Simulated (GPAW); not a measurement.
# Ba2FeReO6: which magnetic order is lowest

Wanted: the moments of Ba2FeReO6 and the energy of each order that was tried.

Main program and level: GPAW 26.7.0; PBE with U = 4.5 eV on Fe d and U = 1.5 eV on Re d; plane waves with GPAW's PAW setups, scalar-relativistic.

### Step 1. The structure

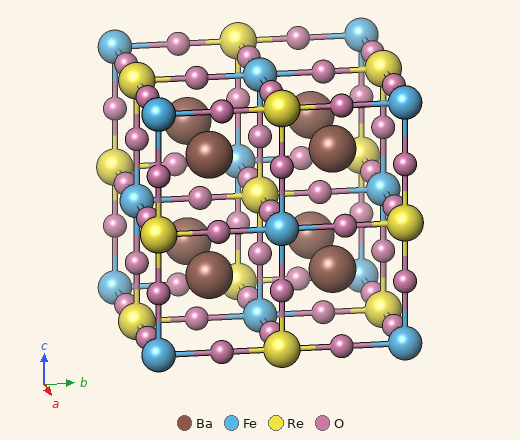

The cell as given, slightly off an axis (barium brown, iron blue, rhenium yellow, oxygen pink). This picture shows the conventional cell, with its axes. Some periodic images of atoms are drawn too.

Coordinates:

```cif
data_structure
_symmetry_space_group_name_H-M 'P 1'
_symmetry_Int_Tables_number 1
_cell_length_a 5.7695
_cell_length_b 5.7695
_cell_length_c 5.7695
_cell_angle_alpha 60.000
_cell_angle_beta 60.000
_cell_angle_gamma 60.000
_cell_volume 135.80
loop_
_atom_site_label
_atom_site_type_symbol
_atom_site_fract_x
_atom_site_fract_y
_atom_site_fract_z
_atom_site_occupancy
Ba1 Ba 0.25000 0.25000 0.25000 1
Ba2 Ba 0.75000 0.75000 0.75000 1
Fe3 Fe 0.00000 0.00000 0.00000 1
Re4 Re 0.50000 0.50000 0.50000 1
O5 O 0.74314 0.25686 0.74314 1
O6 O 0.25686 0.74314 0.25686 1
O7 O 0.25686 0.74314 0.74314 1
O8 O 0.25686 0.25686 0.74314 1
O9 O 0.74314 0.25686 0.25686 1
O10 O 0.74314 0.74314 0.25686 1
```

The cell comes from a database of computed structures and need not be the stable phase.

### Step 2. Run 1 (ferro ++)

The parallel start comes first: it fits the smallest cell, keeps the most symmetry and shows whether parallel moments form. A Hubbard U of customary size acts on the open shell; it was not fitted to this crystal.

The input, order1.py:

```python
import json
import numpy as np
from ase import Atoms
from ase.parallel import paropen, parprint
from gpaw import GPAW

atoms = Atoms(['Ba', 'Ba', 'Fe', 'Re', 'O', 'O', 'O', 'O', 'O', 'O'],
    cell=[[0.0, 4.07967113, 4.07967113],
         [4.07967113, 0.0, 4.07967113],
         [4.07967113, 4.07967113, 0.0]],
    scaled_positions=[[0.25, 0.25, 0.25],
         [0.75, 0.75, 0.75],
         [0.0, 0.0, 0.0],
         [0.5, 0.5, 0.5],
         [0.743139, 0.256861, 0.743139],
         [0.256861, 0.743139, 0.256861],
         [0.256861, 0.743139, 0.743139],
         [0.256861, 0.256861, 0.743139],
         [0.743139, 0.256861, 0.256861],
         [0.743139, 0.743139, 0.256861]],
    pbc=True,
    magmoms=[0.0, 0.0, 4.0, 2.0, 0.0, 0.0, 0.0, 0.0, 0.0, 0.0])
atoms.calc = GPAW(mode={'name': 'pw', 'ecut': 700},
    xc='PBE',
    kpts={'size': (6, 6, 6), 'gamma': True},
    occupations={'name': 'fermi-dirac', 'width': 0.05},
    convergence={'density': 1e-05, 'energy': 1e-05},
    maxiter=200,
    setups={'Fe': ':d,4.5', 'Re': ':d,1.5'},
    symmetry={'tolerance': 1e-4},
    txt='order1.txt')
e = atoms.get_potential_energy(force_consistent=True)
res = {'free_energy': e, 'energy_sigma0': atoms.get_potential_energy(), 'fermi_energy': atoms.calc.get_fermi_level()}
res['moments'] = atoms.get_magnetic_moments().tolist()
res['total'] = atoms.get_magnetic_moment()
parprint('site moments (muB):', np.round(res['moments'], 3))
parprint(f"total moment: {res['total']:.3f} muB")
parprint(f'free energy: {e:.6f} eV')
atoms.calc.write('order1.gpw')
with paropen('results.json', 'w') as f:
    json.dump(res, f)
```

Run with:

```sh
> OMP_NUM_THREADS=1 mpirun -n 4 gpaw python order1.py > order1.log
```

Numbers of over 12 decimals in the logs are rounded to 6 here.

The program printed:

```text
site moments (muB): [3.000e-03 3.000e-03 4.164e+00 1.377e+00 7.500e-02 7.500e-02 7.500e-02
 7.500e-02 7.500e-02 7.500e-02]
total moment: 6.430 muB
free energy: -73.410906 eV

--- order1.txt ---
Input parameters:
  mode=PW(ecut=700),
  convergence={'density': 1e-05, 'energy': 1e-05},
  kpts=MonkhorstPack(size=(6, 6, 6), gamma=True),
  maxiter=200,
  occupations=Occupations(name='fermi-dirac', width=0.05),
  setups={'Fe': ':d,4.5', 'Re': ':d,1.5'},
  symmetry=Symmetry(tolerance=0.0001),
  xc=XC(name='PBE')

Diagonalizing LCAO Hamiltonian
Converting LCAO to pw mode

                          Ba
                    O
                     O
               O    Re   O
                  O

                    O
             Ba

       Fe

Atoms  # Å, Bohr magnetons
|   | symbol |        x |        y |        z |    initial magnetic moments |
|---|--------|----------|----------|----------|-----------------------------|
| 0 |     Ba | 2.039836 | 2.039836 | 2.039836 | ( 0.0000,  0.0000,  0.0000) |
| 1 |     Ba | 6.119507 | 6.119507 | 6.119507 | ( 0.0000,  0.0000,  0.0000) |
| 2 |     Fe | 0.000000 | 0.000000 | 0.000000 | ( 0.0000,  0.0000,  4.0000) |
| 3 |     Re | 4.079671 | 4.079671 | 4.079671 | ( 0.0000,  0.0000,  2.0000) |
| 4 |      O | 4.079671 | 6.063525 | 4.079671 | ( 0.0000,  0.0000,  0.0000) |
| 5 |      O | 4.079671 | 2.095817 | 4.079671 | ( 0.0000,  0.0000,  0.0000) |
| 6 |      O | 6.063525 | 4.079671 | 4.079671 | ( 0.0000,  0.0000,  0.0000) |
| 7 |      O | 4.079671 | 4.079671 | 2.095817 | ( 0.0000,  0.0000,  0.0000) |
| 8 |      O | 2.095817 | 4.079671 | 4.079671 | ( 0.0000,  0.0000,  0.0000) |
| 9 |      O | 4.079671 | 4.079671 | 6.063525 | ( 0.0000,  0.0000,  0.0000) |

Unit cell  # Å
| periodic |        x |        y |        z |  lengths |    angles |
|----------|----------|----------|----------|----------|-----------|
|      yes | 0.000000 | 4.079671 | 4.079671 | 5.769526 | 60.000000 |
|      yes | 4.079671 | 0.000000 | 4.079671 | 5.769526 | 60.000000 |
|      yes | 4.079671 | 4.079671 | 0.000000 | 5.769526 | 60.000000 |

Number of symmetries: 48

BZ-sampling:
  Number of BZ points: 216
  Number of IBZ points: 16

  Monkhorst-Pack size: [6, 6, 6]
  Monkhorst-Pack shift: [0.083333, 0.083333, 0.083333]

K-points  # in reciprocal-cell coordinates
|     |                                coordinates |     weight |
|-----|--------------------------------------------|------------|
|   0 | (  0.00000000,   0.00000000,   0.00000000) | 0.00462963 |
|   1 | (  0.16666667,   0.16666667,   0.00000000) | 0.02777778 |
|   2 | (  0.16666667,   0.16666667,   0.16666667) | 0.03703704 |
|   3 | (  0.33333333,   0.16666667,   0.16666667) | 0.05555556 |
|   4 | (  0.33333333,   0.33333333,  -0.33333333) | 0.05555556 |
|   5 | (  0.33333333,   0.33333333,   0.00000000) | 0.02777778 |
|   6 | (  0.33333333,   0.33333333,   0.16666667) | 0.11111111 |
|   7 | (  0.33333333,   0.33333333,   0.33333333) | 0.03703704 |
|   8 | (  0.50000000,   0.33333333,  -0.33333333) | 0.11111111 |
|   9 | (  0.50000000,   0.33333333,  -0.16666667) | 0.05555556 |
| ... |                                            |            |
|  15 | (  0.50000000,   0.50000000,   0.50000000) | 0.01851852 |

Plane wave coefficients: 5769
Cutoff: 700.0 eV

Spin-components: 2 (collinear spins)
Bands:           54
Projectors:      54
Spin-degeneracy: 1
Datatype:        complex128

Parallelization:
  kpt:    4
  domain: 1
  band:   1

Density:
  Valence electrons: 77.0
  Components: 2
  Grid points: [36 36 36]
  Charge: 0.0  # |e|

Potential:
  Grid points: [36 36 36]

species:
  Ba:
    name:    Barium
    Z:       56.0
    valence: 10
    core:    46
    charge:  0.0  # [|e|]
    compensation charges:
      type: gauss
      rc: 0.37  # [Å]
      lmax: 2
    cutoffs:
      filter: 2.06  # [Å]
      core: 2.33  # [Å]
    projectors
    | kind |    occ | energy [eV] | rcut [Å] |
    |------|--------|-------------|----------|
    |   5s |  2.000 |     -33.644 |    1.164 |
    |   6s |  2.000 |      -3.229 |    1.164 |
    |   5p |  6.000 |     -18.744 |    1.164 |
    |    p |        |       0.000 |    1.164 |
    |    d |        |       0.000 |    1.164 |
    |    d |        |      27.211 |    1.164 |

    Using partial waves for Ba as LCAO basis

  Fe:
    name:    Iron
    Z:       26.0
    valence: 8
    core:    18
    charge:  0.0  # [|e|]
    Hubbard: {U: 4.5,  # eV
              l: 2,
              scale: True}
    compensation charges:
      type: gauss
      rc: 0.33  # [Å]
      lmax: 2
    cutoffs:
      filter: 2.06  # [Å]
      core: 2.67  # [Å]
    projectors
    | kind |    occ | energy [eV] | rcut [Å] |
    |------|--------|-------------|----------|
    |   4s |  2.000 |      -5.291 |    1.164 |
    |   4p |  0.000 |      -1.326 |    1.058 |
    |   3d |  6.000 |      -7.505 |    1.058 |
    |    s |        |      21.920 |    1.164 |
    |    p |        |      25.885 |    1.058 |
    |    d |        |      19.706 |    1.058 |

    Using partial waves for Fe as LCAO basis

  Re:
    name:    Rhenium
    Z:       75.0
    valence: 13
    core:    62
    charge:  0.0  # [|e|]
    Hubbard: {U: 1.5,  # eV
              l: 2,
              scale: True}
    compensation charges:
      type: gauss
      rc: 0.42  # [Å]
      lmax: 2
    cutoffs:
      filter: 2.40  # [Å]
      core: 2.76  # [Å]
    projectors
    | kind |    occ | energy [eV] | rcut [Å] |
    |------|--------|-------------|----------|
    |   6s |  2.000 |      -5.924 |    1.376 |
    |   5p |  6.000 |     -47.045 |    1.376 |
    |   6p |  0.000 |      -1.325 |    1.376 |
    |   5d |  5.000 |      -5.383 |    1.307 |
    |    s |        |      21.287 |    1.376 |
    |    d |        |      21.828 |    1.307 |

    Using partial waves for Re as LCAO basis

  O:
    name:    Oxygen
    Z:       8.0
    valence: 6
    core:    2
    charge:  0.0  # [|e|]
    compensation charges:
      type: gauss
      rc: 0.21  # [Å]
      lmax: 2
    cutoffs:
      filter: 1.17  # [Å]
      core: 0.83  # [Å]
    projectors
    | kind |    occ | energy [eV] | rcut [Å] |
    |------|--------|-------------|----------|
    |   2s |  2.000 |     -23.961 |    0.688 |
    |   2p |  4.000 |      -9.029 |    0.598 |
    |    s |        |       3.251 |    0.688 |
    |    p |        |      18.182 |    0.598 |
    |    d |        |       0.000 |    0.619 |

    Using partial waves for O as LCAO basis

Reference energy: -943107.808945  # eV

eigensolver:
  PPCG
  Converge bands: occupied
  niter=2

density mixing:
  MSR1-Mixer
  Pratt-step length: 0.05
  Maximum mixing coefficient: 0.75
  Old densities: 10
  SVD Regularization: 0.005
  Good broyden scale: 1.0
  Trust region scale: 1.0
  Backstep threshold: 4.0
  History deletion threshold: 6.0
  Fourier metric: weight=20.0, sigma=0.015

occupation numbers:
  Fermi-Dirac:
    width: 0.0500  # eV

poisson solver:
  ecut: 5600.0  # eV

xc functional:
  name: PBE with 2 nearest neighbor stencil

convergence criteria:
- Maximum integral of absolute [dens]ity change: 1e-05 electrons / valence electron
- Maximum [total energy] change in last 3 cyles: 1e-05 eV / valence electron
- Maximum integral of absolute [eigenst]ate change: 4e-08 eV^2 / valence electron
maximum number of iterations: 200

SCF iterations
|iter     |      energy | eigst |  dens |  magmom |
|---------|-------------|-------|-------|---------|
|iter:   1|       0s |  -81.374031 | +0.24 |       |  +6.0244|
|iter:   2|       5s |  -78.681463 | -0.95 | -0.81 |  +6.0729|
|iter:   3|      10s |  -73.565473 | -0.36 | -0.88 |  +6.4086|
|iter:   4|      15s |  -75.049974 | -1.11 | -1.18 |  +5.9474|
|iter:   5|      20s |  -73.500398 | -1.59 | -1.24 |  +6.0870|
|iter:   6|      24s |  -73.427050 | -1.77 | -1.40 |  +6.3533|
|iter:   7|      29s |  -73.391181 | -2.55 | -1.58 |  +6.2474|
|iter:   8|      34s |  -73.383840 | -3.37 | -1.96 |  +6.3233|
|iter:   9|      39s |  -73.383461 | -3.78 | -2.40 |  +6.3858|
|iter:  10|      44s |  -73.383853c| -4.99 | -3.12 |  +6.3915|
|iter:  11|      49s |  -73.383787c| -5.10 | -3.06 |  +6.4100|
|iter:  12|      54s |  -73.383826c| -6.27 | -3.76 |  +6.4123|
|iter:  13|      59s |  -73.383854c| -6.63 | -3.74 |  +6.4190|
|iter:  14|      64s |  -73.383872c| -6.62 | -3.81 |  +6.4254|
|iter:  15|      68s |  -73.383875c| -6.87 | -4.04 |  +6.4298|
|iter:  16|      72s |  -73.383877c| -7.64c| -4.72 |  +6.4300|
|iter:  17|      75s |  -73.383877c| -7.70c| -5.05c|  +6.4303|

Converged in 17 steps
Energy contributions relative to reference atoms: (reference = -943107.808945)

Energy contributions:
  Kinetic:          66.882845
  Coulomb:         -65.892578
  Zero:              1.198260
  External:          0.000000
  Xc:              -75.545375
  Entropy:          -0.054058
  Spinorbit:         0.000000
  ----------------------------
  Free energy:     -73.410906
  Extrapolated:    -73.383877

dipole moment: (-20.004848, -20.004848, -20.004848)  # |e|*Ang

Total magnetic moment: (0.000000, 0.000000, 6.430318)

Local magnetic moments
|        x |        y |        z |
|----------|----------|----------|
| 0.000000 | 0.000000 | 0.002620 |  # Ba   0
| 0.000000 | 0.000000 | 0.002620 |  # Ba   1
| 0.000000 | 0.000000 | 4.164172 |  # Fe   2
| 0.000000 | 0.000000 | 1.376639 |  # Re   3
| 0.000000 | 0.000000 | 0.075071 |  # O    4
| 0.000000 | 0.000000 | 0.075071 |  # O    5
| 0.000000 | 0.000000 | 0.075071 |  # O    6
| 0.000000 | 0.000000 | 0.075071 |  # O    7
| 0.000000 | 0.000000 | 0.075071 |  # O    8
| 0.000000 | 0.000000 | 0.075071 |  # O    9

Fermi level: 9.264
Eigenvalues  # (at kpt = [0.000, 0.000, 0.000])
| band index |      eig [eV] | occ [0-1] |      eig [eV] | occ [0-1] |
|------------|---------------|-----------|---------------|-----------|
|          0 |       -34.891 |     1.000 |       -33.963 |     1.000 |
|        ... |               |           |               |           |
|         33 |         6.120 |     1.000 |         7.355 |     1.000 |
|         34 |         6.832 |     1.000 |         7.355 |     1.000 |
|         35 |         6.832 |     1.000 |         8.975 |     0.997 |
|         36 |         6.832 |     1.000 |         8.975 |     0.997 |
|         37 |         7.156 |     1.000 |         8.975 |     0.997 |
|         38 |         7.156 |     1.000 |        10.468 |     0.000 |
|         39 |         7.156 |     1.000 |        10.468 |     0.000 |
|         40 |         9.103 |     0.962 |        11.297 |     0.000 |
|         41 |         9.103 |     0.962 |        11.297 |     0.000 |
|         42 |         9.103 |     0.962 |        11.297 |     0.000 |
|         43 |        12.338 |     0.000 |        12.394 |     0.000 |
|         44 |        12.338 |     0.000 |        12.394 |     0.000 |
|         45 |        13.141 |     0.000 |        13.608 |     0.000 |
|         46 |        13.656 |     0.000 |        13.757 |     0.000 |
|         47 |        13.656 |     0.000 |        13.757 |     0.000 |
|        ... |               |           |               |           |
|         53 |        17.215 |     0.000 |        15.761 |     0.000 |

No gap
No difference between direct/indirect transitions
```

The job ended after 85 s (4 MPI ranks of Arm Neoverse V2, shared host; peak memory 1.4 GiB; 5.7 min of CPU time).

Spin moment in the augmentation sphere by atom:

```csv
atom,spin moment in the augmentation sphere (μB)
Ba1,0.00
Ba2,0.00
Fe3,4.16
Re4,1.38
O5,0.08
O6,0.08
O7,0.08
O8,0.08
O9,0.08
O10,0.08
```

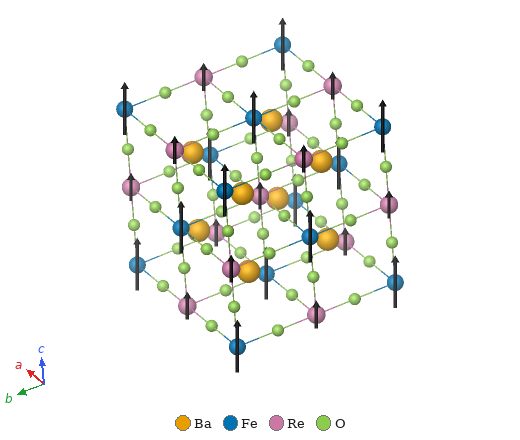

Spin moment in the augmentation sphere as arrows, the longest 4.16 μB. Up and down stand for the sign. Arrows give size and sign along the axis of quantisation, drawn up and down the page. Each arrow also spans its atom, so small moments look longer than they are. Some periodic images of atoms are drawn too.

Numbers from this step:

| Item | Value |
| --- | --- |
| magnetization | 6.430 μB |
| final state | ferromagnetic |

After 17 cycles the largest moment stands at 4.16 μB.

[end of part 1 of 2]

[Logs and program files are shortened in this print: banners, set-up blocks, solver, clock and traceback lines can be left out without a mark of their own.]

[Logs are printed without paths, hosts, clocks, repeated set-up lines and the standing remarks that a program may print on its own settings, such as how far it seeks lower states.]

[Hosts, paths, dates, database ids (printed as entryN), source tags and the programs' standing remarks are cut or masked in the printed files.]

[Where a cell is said to come from a database of computed structures, the database is the Materials Project.]
